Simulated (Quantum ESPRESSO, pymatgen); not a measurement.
# The cell of YPd₃ by three functionals, against the measured one

YPd₃ (space group Pm3̄m, No. 221); a = 4.073 Å, as measured (Valence Instab., Proc. Int. Conf. 1982, 165 (1982)). The cell and the atoms were relaxed at zero pressure with three functionals in Quantum ESPRESSO.

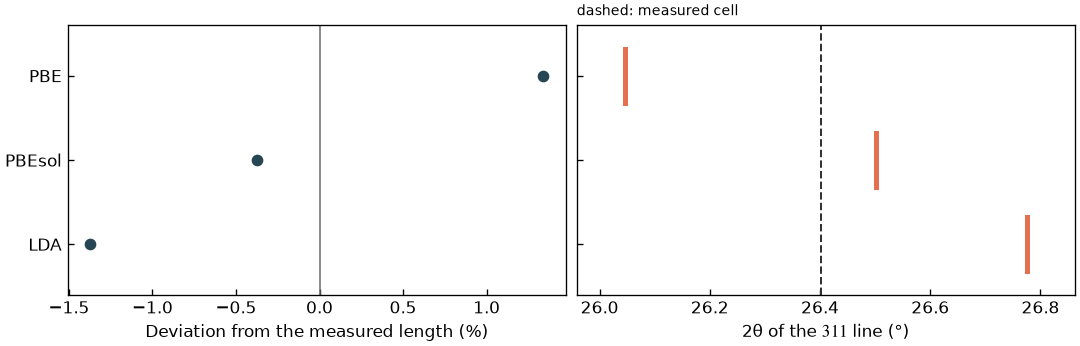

PBEsol comes closest to the measured volume (−1.1 %); LDA gives the smallest cell (−4.1 %) and PBE the largest (+4.1 %). LDA, PBEsol and PBE follow in their usual order: LDA binds most strongly, PBE least. In a powder pattern that matters: with Ag Kα radiation (0.5609 Å) the (311) line stands at 26.40° for the measured cell and between 26.05° and 26.78° for the computed ones, a smaller cell giving the larger angle. The computed cells leave out thermal expansion and zero-point motion, which usually make a real cell slightly larger; the temperature of the measurement isn't recorded.

| functional | a (Å) | volume (%) |
| --- | --- | --- |
| measured | 4.073 |  |
| LDA | 4.017 | −4.1 |
| PBEsol | 4.058 | −1.1 |
| PBE | 4.128 | +4.1 |

What the underlying runs cost (YPd3), on shared hosts:

| program | run | level | atoms | k-mesh | cutoff | hardware | wall time |
| --- | --- | --- | --- | --- | --- | --- | --- |
| pymatgen | X-ray powder pattern | – | – | – | – | 4 threads of Arm Neoverse V1 | 2.2 s |
| Quantum ESPRESSO's pw.x | cell relaxation | PBE | 4 | 8×8×8 | 544.2 eV | 4 MPI ranks of Arm Neoverse V1 | 45 s |
| Quantum ESPRESSO's pw.x | cell relaxation | LDA | 4 | 8×8×8 | 544.2 eV | 4 MPI ranks of Arm Neoverse V1 | 43 s |
| Quantum ESPRESSO's pw.x | cell relaxation | PBEsol | 4 | 8×8×8 | 544.2 eV | 4 MPI ranks of Arm Neoverse V1 | 38 s |

[This study's Quantum ESPRESSO runs used version 7.5.]
